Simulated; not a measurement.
# How volume shifts the phonons of ZnAg

ZnAg (space group Pm3̄m, No. 221), a = 3.117 Å. Phonons computed with PBEsol in the unnamed code at this volume V and at 0.97 and 1.03 V.

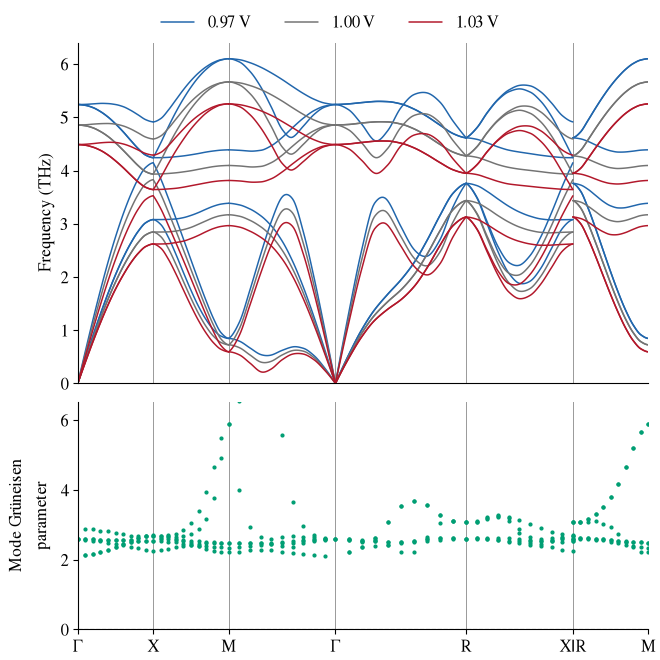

From 97 to 103 % of the volume the highest frequency goes from 6.10 THz to 5.25 THz. Every branch softens as the crystal expands. The lower panel gives the mode Grüneisen parameters, −d ln ω / d ln V, one dot for each branch and wavevector. Their median on this path is 2.58.

Wall times in the study that this comes from, which may hold more runs than are used here (unnamed code, PBEsol, ZnAg, 2 atoms, cutoff 420 eV), all on 4 threads of Arm Neoverse V1, shared host:

| run | k-mesh | q-mesh | runs | wall time |
| --- | --- | --- | --- | --- |
| SCF | 6×6×6 | – | 1 | 0.47 s |
| cell relaxation | 14×14×14 | – | 1 | 6.4 s |
| cell relaxation | 16×16×16 | – | 1 | 6 s |
| DFPT phonons | 16×16×16 | – | 1 | 18 s |
| DFPT phonons | 16×16×16 | 4×4×4 | 3 | 9.2 to 9.6 min each |
| SCF | 16×16×16 | – | 2 | 1.7 s each |
